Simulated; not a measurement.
# The refractive index n and extinction coefficient k of BaHfO₃

BaHfO₃, tetragonal, space group P4mm (No. 99), with a = 4.170 Å and c = 4.170 Å. The response was computed with PBEsol, for independent particles, on a mesh of 6 × 6 × 6 k-points, with Gaussian lines of 0.17 eV full width. The curves follow from the dielectric function.

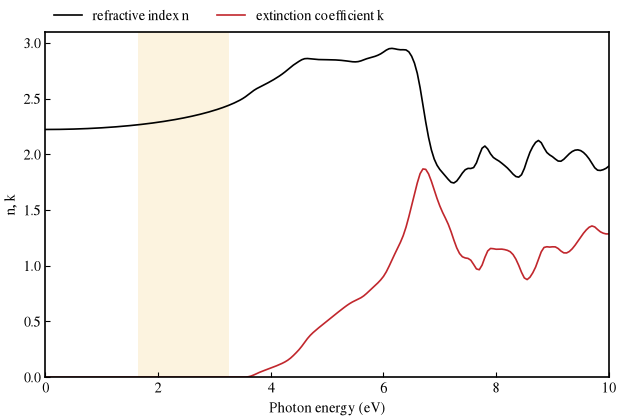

Far below the gap n is 2.22, and at 3 eV it has grown to 2.40. The smallest vertical gap on the mesh is 3.66 eV. Past its maximum n falls steeply while k is large: the anomalous dispersion of a strong absorption band. Visible light is shaded. All of it lies below the calculated gap, so a perfect crystal would be colourless at this level.

Small bumps, above all near the onset, can be left over from the k-mesh. Excitons, which would raise the index near the gap, are left out. Local fields are left out too. PBEsol as a rule gives too small a gap, and with it too large a refractive index. Spin–orbit coupling, sizeable for Hf, isn't included. The structure is taken as given: this run doesn't tell whether it is the form that the compound takes at room conditions.

Cost of the run (SCF and optical response, PBEsol, BaHfO3, 5 atoms, k-mesh 6×6×6, cutoff 420 eV, dense mesh 6×6×6): 2.1 min of wall time on 4 threads of AMD EPYC (Zen 3), shared host.
